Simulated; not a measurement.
# LiF (Fm-3m): I_F, q = −1, part 2 of 3

One charge state (−1) of a substitutional impurity in LiF (Fm-3m), run in a cell of 54 host atoms with 1 F taken out and 1 I put in.

Plane-wave PAW DFT, PBEsol and HSE06; relaxation and single points of a defect supercell at fixed charge in a uniform background.

So far: The starting structure; Geometry, PBEsol.

### Step 3. Relaxing the atoms, HSE06

Level of this step: plane-wave PAW DFT, HSE06; relaxation of all atoms of a supercell at fixed charge in a uniform background; PAW set soft_1.

A change of functional changes the forces, most of all where a carrier localises, so the structure is relaxed again under HSE06.

The sampling is now the zone centre alone.

File qm1_M1.hrelax/input.yaml:

```yaml
crystal:
  checkpoint: "../qm1_M1.relax.run"
  host: checkpoint
total_charge: -1
basis:
  ecutwfc: 420
  xc_grid: 2
hamiltonian:
  xc: hse06
  pseudopotentials: { kind: paw, paw: { folder: soft_1 } }
kpoints:
  mp_grid: { grid: [1, 1, 1] }
magnetization:
  spin_polarized: true
  initial_magnetization: 1
  spin_locking: { lock_magnetization: hard }
scf:
  occupations: { method: fixed }
  max_iter: 100
output:
  forces: true
  charged_corrections:
    epsilon: 2.09
    static_epsilon: 9.46
    defect_position: [0.5, 0.5, 0.5]
relax:
  f_tol: 0.03
  max_steps: 40
  escape_saddle: false
checkpoint:
  read: "../qm1_M1.relax.run"
  write: "../qm1_M1.hrelax.run"
  compress: false
  write_wavefunctions: true
  write_every: 100000
```

On the command line:

```console
> dft run input.yaml --threads 8 --pin off --max-ram 18841MiB --backend cpu --events-out ev --progress --plain --runs-dir out
```

Numbers of over 12 decimals in the logs are rounded to 6 here.

Log:

```text
[...]
Warning: checkpoint.read: hamiltonian.xc differs: saved pbesol, current hse06; the SCF iterates under this deck's functional from the saved state
crystal.checkpoint: the structure is that of <dir>, a `relax` run, at its step 6: its result, under pbesol at a charge of -1 e; 54 atoms read, 0 with a starting moment; this deck's functional is hse06; crystal.structure_sha256 for this input is
exact exchange: scf.exx.singularity resolves to wigner_seitz, which cuts the screened interaction at the faces of the exchange supercell's Wigner-Seitz cell, so that each pair interacts once, at the shortest of its separations (the periodic images that this [...]
[...]
davidson cushion auto → on  (no smearing: the cushion is to keep the highest requested band from converging to the state above it; pin scf.eigensolver.cushion to override)
Crystal: 54 atoms, lattice volume = 434.138 Å³
Basis set: ecut = 420 eV, 8441 PW (Γ), exchange–correlation on 120×120×120 points (8 copies of the dense FFT grid, shifted against one another)
Bands: 195, of which v1, the nominal top of the filled ones, is band 141 counted from 1 (140 counted from 0)
Symmetry: 1 space group operations
[...]
k-points: 1
[...]
Starting moments: Σ|m| = 1 μB on 54 of 54 sites; this step starts from the density that it was given
[...]
iter 1 solved again at ethr=2.17e-4 eV; its pass at ethr=1.00e-1 eV (dr2=6.08e-1 eV) is discarded
[...]
SCF iter   7: F=-34122.545197 eV  HF=-34122.545197 eV  |F-HF|=6.86e-8  |Δ(HF+E_count)|=   1.98e-6  Δρ=3.05e-6 (↑2.94e-6 ↓3.05e-6)  dr2=4.92e-8  dr2_m=9.82e-9  M=1.000 μB ∫|m|=1.026 μB  ethr=4.79e-10  ⟨swp⟩=4.0  Hψ=1162  notcnv=0
SCF 1 converged in 7 iterations: F = -34122.545197 eV  dr2 = 4.92e-8
[...]
Exchange kernel: α = 0.2500, screened, ω = 0.2079 Å⁻¹, Wigner–Seitz truncation, v(0) = 756.1773 eV·Å³, q-mesh 1×1×1, nearest image of the exchange supercell L = 8.50 Å, pair-density grid 36×36×36, without the augmentation charges, whose exchange is taken in [...]
Frozen-core exchange: fock
[...]
SCF iter   7: F=-34126.162250 eV  HF=-34126.162250 eV  |F-HF|=7.71e-8  |Δ(HF+E_count)|=   8.69e-6  Δρ=4.96e-6 (↑4.96e-6 ↓3.68e-6)  dr2=2.88e-7  dr2_m=3.27e-9  M=1.000 μB ∫|m|=1.030 μB  ethr=1.56e-8  ⟨swp⟩=4.0  Hψ=1099  notcnv=0
SCF 2 stopped early in 7 iterations: F = -34126.162250 eV  dr2 = 2.88e-7
  Residual-converged pass: ⟨swp⟩=3.0  Hψ=900  notcnv=0  max |occ|·‖R‖ = 5.7e-6 eV (tolerance 6.7e-6 eV)  dr2=2.83e-7  dr2_m=3.29e-9  dr2_onsite=1.90e-8  max |Δocc| = 0.0e0
hybrid outer 1: dexx = +6.135e-2 eV, tail = 1.31e-4 eV
SCF iter   1: F=—  HF=-34126.163966 eV  |F-HF|=—  |Δ(HF+E_count)|=         —  Δρ=1.99e-5 (↑1.99e-5 ↓1.97e-5)  dr2=2.56e-6  dr2_m=9.76e-10  M=1.000 μB ∫|m|=1.030 μB  β_m=0.30  ethr=2.33e-7  ⟨swp⟩=3.0  Hψ=987  notcnv=0
[...]
SCF iter   4: F=-34126.163967 eV  HF=-34126.163967 eV  |F-HF|=4.22e-8  |Δ(HF+E_count)|=   2.42e-7  Δρ=3.01e-6 (↑2.90e-6 ↓3.01e-6)  dr2=5.62e-8  dr2_m=2.27e-11  M=1.000 μB ∫|m|=1.030 μB  ethr=1.97e-10  ⟨swp⟩=5.0  Hψ=879  notcnv=0
SCF 3 converged in 4 iterations: F = -34126.163967 eV  dr2 = 5.62e-8
[...]
hybrid outer 2: dexx = +1.012e-6 eV, tail = 1.54e-7 eV, Δε = 3.10e-3 eV (about 1.22e-4 eV left of the loop's levels), ΔF = 6.60e-4 eV/Å (tail 3.29e-4)
WARN: the filled states extend beyond the cell (their overlap across the Brillouin zone is 0.081, against 0 in a metal and nearly 1 for localised states). With one k-point a hybrid's gap, moments and forces can then be wrong. [...]
this state was not tested for a lower state beside it, because the functional holds exact exchange (a hybrid, or Hartree-Fock), whose exchange loop this test does not read (fock_operator); [...]
relax step   1: F+E_penalty+E_count = -34126.16396772 eV  Δ(F+E_penalty+E_count) = +0.000e0 eV  max|allowed force component| = 6.712e-2 eV/Å  Δτ_max = 0.0000 Å  (18 SCF iters, accepted)
[...]
relax step   2: F+E_penalty+E_count = -34126.16618877 eV  Δ(F+E_penalty+E_count) = -2.221e-3 eV  max|allowed force component| = 4.318e-2 eV/Å  Δτ_max = 0.0026 Å  (7 SCF iters, accepted)
[...]
relax step   3: F+E_penalty+E_count = -34126.17914712 eV  Δ(F+E_penalty+E_count) = -1.296e-2 eV  max|allowed force component| = 1.055e-2 eV/Å  Δτ_max = 0.0627 Å  (11 SCF iters, accepted)
hybrid SCF converged: 3 outer / 11 inner (+0 warm-up), last move |dexx| = 3.49e-9 eV, tail = 4.54e-8 eV
Magnetization: 1.0000 μB (141.0000 up, 140.0000 down)
Absolute magnetization: 1.0335 μB (∫|ρ↑−ρ↓|, with the PAW one-centre terms)
[...]
Per-site moments (μB) at R_I (Å): [(0.00526989, 0.798244), (0.00369891, 0.811860), (0.00568186, 0.782870), [... 51 left out ...]
Free energy (F): -34126.179147 eV
[...]
Internal energy: -34126.179147 eV  (E = F + TS)
E sigma→0 (E₀):  -34126.179147 eV
Fermi energy:    11.376029 (↑ 11.376029, ↓ 3.436894) eV
[...]
--- Forces (eV/Å), atoms counted from 1 ---
  atom   1  Li     0.00003186     0.00004531    -0.00000289
  atom   2  F      0.00139857    -0.00203277     0.00417161
  [... 13 atoms left out ...]
  atom  16  F      0.00863513    -0.00686097     0.00058067
  [... 11 atoms left out ...]
  atom  28  I     -0.00177394     0.00029671    -0.00202288
  atom  29  Li    -0.00225685    -0.00172986    -0.00803244
  [... 2 atoms left out ...]
  atom  32  F      0.00252970    -0.00650365     0.00885994
  atom  33  Li     0.00295626    -0.00972463     0.00286471
  [... 1 atom left out ...]
  atom  35  Li     0.01034271     0.00370104    -0.00304416
  [... 8 atoms left out ...]
  atom  44  F     -0.00646625    -0.00049752     0.00900863
  atom  45  Li    -0.00880017    -0.00317012     0.00224621
  [... 1 atom left out ...]
  atom  47  Li    -0.00328406     0.00869612    -0.00312826
  [... 3 atoms left out ...]
  atom  51  Li     0.00245945     0.00222074     0.01055162
  [... 3 atoms left out ...]
  max |Σ_I F_I| component: 2.09e-6 eV/Å
--- Charged-cell corrections in eV (Makov–Payne, q = -1.000 e, ε = 9.460) ---
[...]
E_corr1          = +0.290309  (monopole, q²α_M/2εL)
[...]
--- Band table (eV) ---
[...]
guard bands above this table: 18 of the run's 195 bands. The solve was not asked for them (output.publish_guard_bands: true or output.eigenvalues: true publishes all)
--- Relaxed structure (3 steps of the walk, 3 accepted, 0 SCFs on fresh bases) ---
  F+E_penalty+E_count = -34126.17914712 eV   max|allowed force component| = 1.055e-2 eV/Å
  atoms:
    - { symbol: Li, position: [7.944553320734706e-5, -0.000222, 0.000311] }
    - { symbol: F, position: [0.166629, 0.168120, 0.165480] }
    [... 13 atoms left out ...]
    - { symbol: F, position: [0.152739, 0.848494, 0.493575] }
    [... 11 atoms left out ...]
    - { symbol: I, position: [0.500084, 0.499634, 0.500211] }
    - { symbol: Li, position: [0.304543, 0.304007, 0.667608] }
    [... 2 atoms left out ...]
    - { symbol: F, position: [0.492109, 0.850134, 0.154106] }
    - { symbol: Li, position: [0.304704, 0.723469, 0.304396] }
    [... 1 atom left out ...]
    - { symbol: Li, position: [0.304755, 0.667749, 0.723404] }
    [... 8 atoms left out ...]
    - { symbol: F, position: [0.847522, 0.494376, 0.151474] }
    - { symbol: Li, position: [0.695627, 0.332362, 0.276342] }
    [... 1 atom left out ...]
    - { symbol: Li, position: [0.695464, 0.276439, 0.696111] }
    [... 3 atoms left out ...]
    - { symbol: Li, position: [0.695363, 0.695599, 0.332721] }
    [... 3 atoms left out ...]
```

Wall time 99 s (8 threads of Arm Neoverse V1, shared host); peak memory 1.4 GiB; 12 min of CPU time.

The steps of the relaxation:

```csv
step,energy less that of the first step (eV),largest force component (eV/Å)
1,0.0000,0.0671
2,-0.0022,0.0432
3,-0.0152,0.0106
```

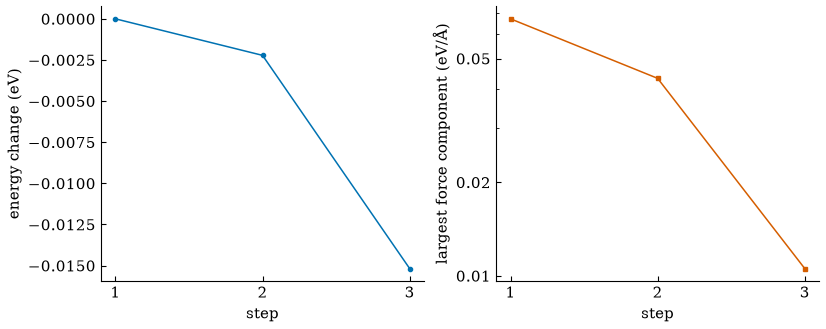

Energy and largest force along the relaxation.

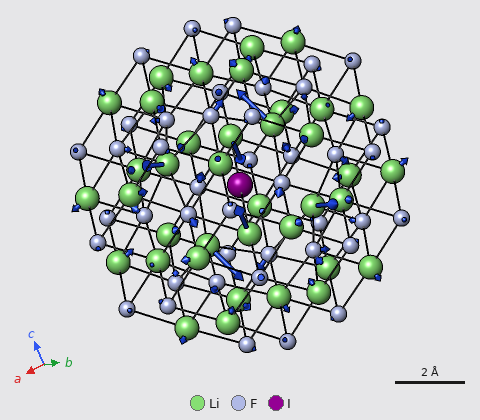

Displacements in the relaxation near the centre, exaggerated; the longest in the cell stands for 0.07 Å.

The atoms that moved most (Å):

```csv
atom,dx,dy,dz,length
Li33,0.047,-0.002,0.045,0.065
Li47,-0.047,0.002,-0.045,0.065
Li45,-0.002,-0.043,0.045,0.063
Li35,0.002,0.043,-0.045,0.062
Li29,-0.037,-0.036,-0.003,0.052
Li51,0.036,0.036,0.003,0.051
F26,-0.019,0.006,0.009,0.022
F30,0.019,-0.006,-0.009,0.022
```

The largest force component ends at 0.0106 eV/Å, within the tolerance of 0.03 eV/Å. The energy fell by 0.02 eV.

Neighbours of I28 at the end:

```csv
atom,distance (Å)
Li45,2.363
Li29,2.363
Li47,2.363
Li33,2.363
Li35,2.363
Li51,2.363
F40,2.958
F12,2.958
F10,2.959
F44,2.959
F46,2.959
F16,2.959
F22,2.960
F26,2.960
F24,2.960
F30,2.961
```

### Step 4. Levels and charges at this geometry

This run also reports how far each state near the gap is spread, and the spin density at the nuclei.

File qm1_M1.hyb/input.yaml:

```yaml
crystal:
  checkpoint: "../qm1_M1.hrelax.run"
  host: checkpoint
total_charge: -1
basis:
  ecutwfc: 420
  xc_grid: 2
hamiltonian:
  xc: hse06
  pseudopotentials: { kind: paw, paw: { folder: soft_1 } }
kpoints:
  mp_grid: { grid: [1, 1, 1] }
magnetization:
  spin_polarized: true
  initial_magnetization: 1
  spin_locking: { lock_magnetization: hard }
scf:
  occupations: { method: fermi_dirac, width: 0.01 }
  max_iter: 100
output:
  forces: true
  charged_corrections:
    epsilon: 2.09
    static_epsilon: 9.46
    defect_position: [0.5, 0.5, 0.5]
  eigenvalues: true
  eigenstates: { localisation: true }
  populations: true
  efg: {}
  write_density: true
  write_potential: true
  volumetric_format: npy
checkpoint:
  read: "../qm1_M1.hrelax.run"
  write: "../qm1_M1.hyb.run"
  compress: false
  write_wavefunctions: false
  write_every: 100000
```

Log:

```text
[...]
Warning: checkpoint.read: where the exact-exchange loop starts from the saved orbitals it accepts no state on its first cycle, because this run fills its levels by another recipe than the state's run did (scf.occupations, or the total moment that [...]
[...]
I: output.efg is read without spin–orbit coupling, which moves field gradients at and beside such atoms by some per cent and up to a factor of two; PAW files take it under magnetization.noncollinear and magnetization.spin_orbit
[...]
Crystal: 54 atoms, lattice volume = 434.138 Å³
Basis set: ecut = 420 eV, 8441 PW (Γ), exchange–correlation on 120×120×120 points (8 copies of the dense FFT grid, shifted against one another)
Bands: 195, of which v1, the nominal top of the filled ones, is band 141 counted from 1 (140 counted from 0)
Symmetry: 1 space group operations
[...]
k-points: 1
[...]
--- Charged-cell corrections in eV (Makov–Payne, q = -1.000 e, ε = 2.090 of the electrons, 9.460 with the ions) ---
[...]
E_corr1          = +1.314032  (monopole, q²α_M/2εL)
  F Makov-Payne    = n/a  (the rows are of the electrons' constant alone; dft place-levels tells what screens the charge)
[...]
--- Band table (eV) ---
[...]
--- Löwdin populations: 54 sites ---
  site symbol       q [e]    m [muB]
     0     Li      2.2532     0.0442
     1      F      7.7507     0.0092
  [... 13 atoms left out ...]
    15      F      7.7567     0.0075
  [... 11 atoms left out ...]
    27      I     17.4690     0.0203
    28     Li      2.2570     0.0181
  [... 2 atoms left out ...]
    31      F      7.7566     0.0075
    32     Li      2.2570     0.0181
  [... 1 atom left out ...]
    34     Li      2.2569     0.0180
  [... 8 atoms left out ...]
    43      F      7.7568     0.0076
    44     Li      2.2570     0.0181
  [... 1 atom left out ...]
    46     Li      2.2569     0.0180
  [... 3 atoms left out ...]
    50     Li      2.2570     0.0181
  [... 3 atoms left out ...]
  spilling = 0.004983 (of n_electrons = 281.000000)
[key lines of the parts left out:]
Magnetization: 1.0000 μB (141.0000 up, 140.0000 down)
Free energy (F): -34126.179147 eV
Fermi energy:    11.651049 (↑ 11.971972, ↓ 7.683696) eV
```

Run time: 45 s. Hardware: 8 threads; peak memory 1.4 GiB; 5.2 min of CPU time.

States next to the filling edge at the first k-point, on the run's own zero (eigenstates.tsv). The participation number counts the atoms that a state is spread over, of 54; bands count from 0.

```csv
spin,band,energy (eV),occupation,participation,largest share on,share
down,134,0.075,1.00,18.2,F48,0.10
down,135,0.075,1.00,18.5,F4,0.09
down,136,0.082,1.00,23.5,F24,0.06
down,137,3.424,1.00,3.4,I28,0.52
down,138,3.425,1.00,3.4,I28,0.52
down,139,3.437,1.00,3.4,I28,0.52
down,140,11.926,0.00,52.5,F6,0.02
down,141,12.706,0.00,30.1,I28,0.08
down,142,12.707,0.00,30.2,I28,0.08
down,143,12.801,0.00,35.0,I28,0.08
down,144,13.315,0.00,40.5,F50,0.04
up,135,0.068,1.00,18.5,F4,0.09
up,136,0.075,1.00,23.5,F24,0.06
up,137,3.417,1.00,3.4,I28,0.52
up,138,3.418,1.00,3.4,I28,0.52
up,139,3.430,1.00,3.4,I28,0.52
up,140,11.376,1.00,52.1,F6,0.02
up,141,12.574,0.00,31.3,I28,0.08
up,142,12.575,0.00,31.3,I28,0.08
up,143,12.670,0.00,36.3,I28,0.07
up,144,13.098,0.00,40.0,F50,0.05
up,145,13.100,0.00,40.7,Li31,0.04
```

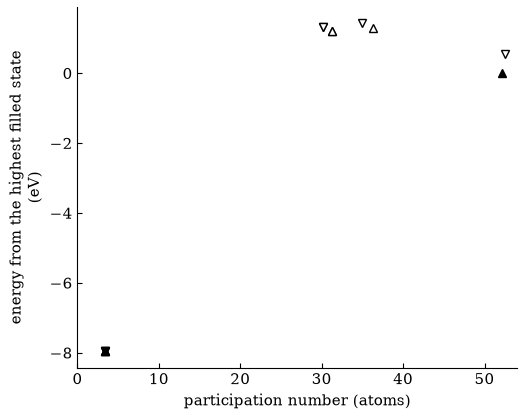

States next to the filling edge at the first k-point: energy against spread. Filled marks are occupied, open marks empty; triangles up and down are the spins.

Under HSE06 at the zone centre alone, the highest filled state is spin up, spread over 52 of 54 atoms, and the lowest empty one, 0.55 eV above it, is spin down, spread over 53 of 54 atoms.

Löwdin populations of the atoms near the centre, and their excess over far atoms of the same element, which can also hold differences between inequivalent host sites (the log counts sites from 0):

```csv
atom,distance from the centre (Å),electrons,excess
I28,0.00,17.469,-
Li33,2.36,2.257,0.016
Li51,2.36,2.257,0.016
Li35,2.36,2.257,0.016
Li45,2.36,2.257,0.016
Li29,2.36,2.257,0.016
Li47,2.37,2.257,0.016
F16,2.96,7.757,0.006
```

The largest moments in the atoms' spheres: Li9 0.01, Li17 0.01, I28 0.01, Li7 0.01, Li3 0.01, Li15 0.01 μB.

Isotropic hyperfine couplings from the contact spin densities (Fermi contact term with core polarisation, no dipolar part), the largest:

```
atom  isotope  distance from the centre (Å)  contact spin density (e/Å³)  A (MHz)
 F38      19F                          4.07                         1.38    860.1
 F14      19F                          4.07                         1.38    859.8
  F6      19F                          4.08                         1.38    859.6
 F50      19F                          4.07                         1.38    859.4
 F18      19F                          4.07                         1.38    857.3
 F42      19F                          4.08                         1.38    857.3
  F2      19F                          4.90                         1.06    661.7
 F52      19F                          4.90                         1.06    661.3
 F48      19F                          4.90                         1.06    660.7
  F8      19F                          4.90                         1.06    660.4
```

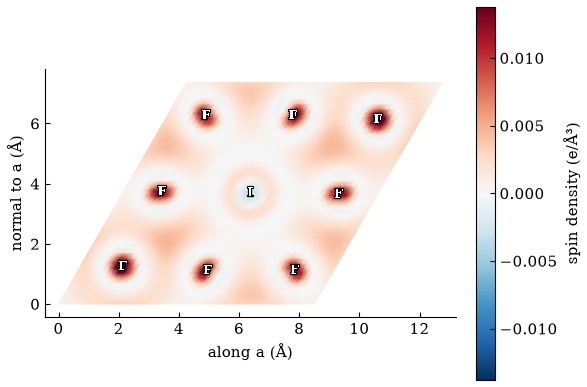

Spin density in the ac plane at fractional y = 0.500, through the centre, with atoms of F and I within 0.45 Å of it.

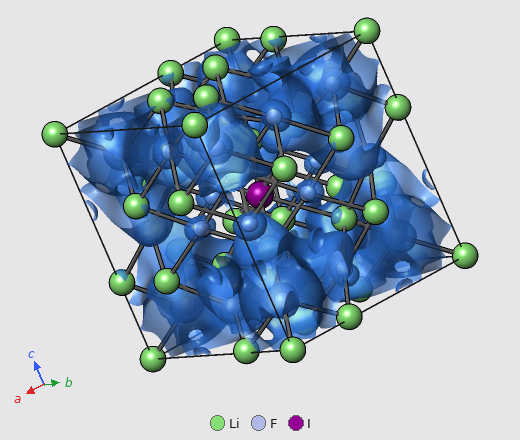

Surface of spin density = 0.0036 e/Å³, which holds about 50 % of the integral of its size. Bonds to atoms that aren't drawn are left out.

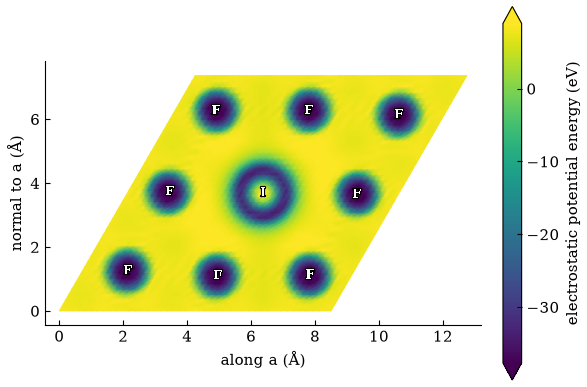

Electrostatic potential energy in the ac plane at fractional y = 0.500, through the centre, with atoms of F and I within 0.45 Å of it. With pseudopotentials it is smooth inside the atoms' cores, unlike the true potential.

(Continued in part 3 of 3.)

[Logs are printed without paths, hosts, clocks, repeated set-up lines and the standing remarks that a program may print on its own settings, such as how far it seeks lower states.]

[Hosts, paths, dates, database ids (printed as entryN), source tags and the programs' standing remarks are cut or masked in the printed files.]

[A defect's name tells the site on which it was built; relaxed atoms can leave that site.]

[For some hosts the program warned that the k-mesh of the response run may be too coarse for force constants and the static dielectric constant; such warnings are not shown here.]
